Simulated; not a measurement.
# Phonon dispersion of ZnAg

ZnAg, cubic, space group Pm3̄m (No. 221); a = 3.117 Å. The phonons were computed with PBEsol by linear response on a 4 × 4 × 4 mesh of wavevectors (a plane-wave cutoff of 420 eV and 16 × 16 × 16 k-points), at the computed lattice constants.

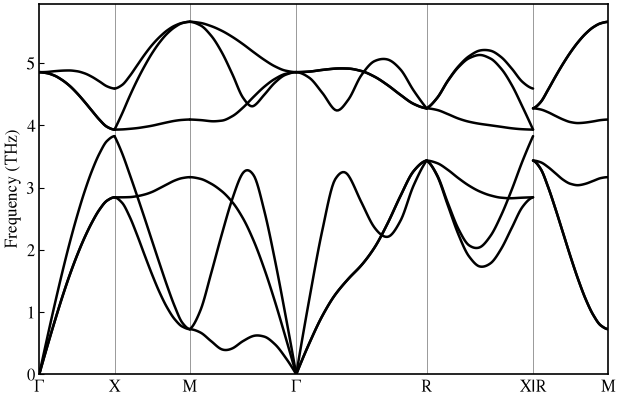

The highest frequency on these lines is 5.67 THz, at M. Along Γ–X, for example, the two lowest branches coincide: they are the transverse acoustic pair, which reaches 2.85 THz at X. The zero-point energy comes to 21.5 meV per atom.

| point | frequencies (THz) |
| --- | --- |
| Γ | 0.00 (3×), 4.86 (3×) |
| X | 2.85 (2×), 3.83, 3.93 (2×), 4.59 |
| M | 0.73 (2×), 3.17, 4.10, 5.67 (2×) |
| R | 3.44 (3×), 4.28 (3×) |

Run time: 9.3 min on 4 threads of Arm Neoverse V1, shared host (DFPT phonons, PBEsol, ZnAg, 2 atoms, k-mesh 16×16×16, cutoff 420 eV, q-mesh 4×4×4).
